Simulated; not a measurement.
# Which phonons couple to the electrons of Rb

Rb (space group Im3̄m, No. 229); a = 5.672 Å. Computed with PBE: phonons by linear response on 3 × 3 × 3 wavevectors and couplings interpolated to a 12 × 12 × 12 mesh, at the computed lattice constants.

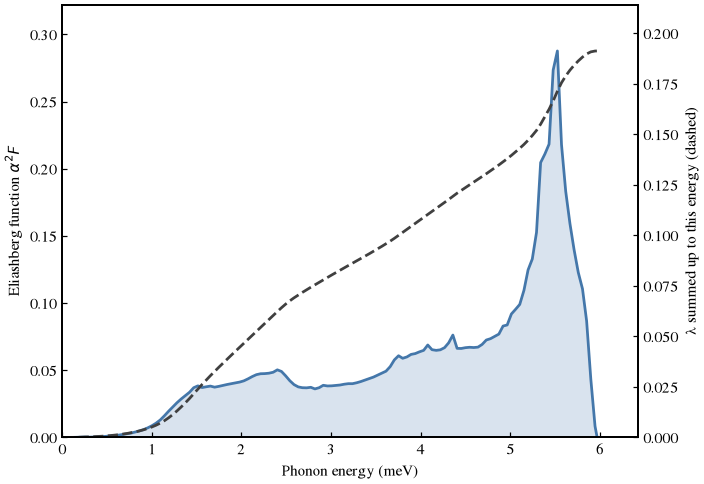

α²F counts the phonons at each energy, weighted by how strongly they scatter electrons at the Fermi level; λ is twice the integral of α²F(ω)/ω. The dashed line ends at λ = 0.19. Half of it comes from phonons under 3.6 meV, although α²F peaks at 5.5 meV: each phonon counts with one over its energy. The logarithmic mean of the phonon energies, weighted by the coupling, is 3.0 meV. The density of states at the Fermi level is 0.46 per eV, spin and cell. Halving the mesh of the coupling within this run changes λ by 3 %, so it is settled no better than that.

The run (DFPT phonons and electron-phonon coupling, PBE, Rb, 1 atom, k-mesh 9×9×9, cutoff 420 eV, q-mesh 3×3×3, dense mesh 12×12×12) took 56 s on 4 threads of Intel Xeon Platinum 8559C (Emerald Rapids), shared host.
